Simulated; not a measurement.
# Band structure of SrTiO₃

Tausonite (SrTiO₃) (space group Pm3̄m, No. 221); a = 3.905 Å. The plot shows bands computed with PBEsol (a plane-wave cutoff of 1143 eV and 6 × 6 × 6 k-points). Dots are the computed points. Zero is the top of the valence band.

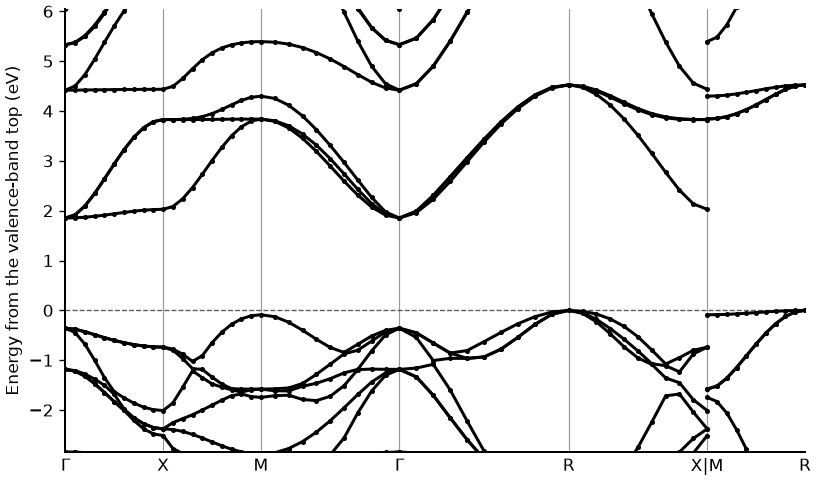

**Where on the path is the highest filled state?** At R.

**Where does the lowest empty state lie?** At Γ.

**Is the gap on this path direct, and how large is it?** Indirect, 1.85 eV; the smallest vertical gap is 2.21 eV.

Gaps from PBEsol tend to fall short of measured ones, often by a third or more.

Measured cost: 19 s on 4 threads of AMD EPYC 9B14 (Zen 4), shared host (SCF, optical response and bands, PBEsol, SrTiO3, 5 atoms, k-mesh 6×6×6, cutoff 1142.9 eV, dense mesh 8×8×8).
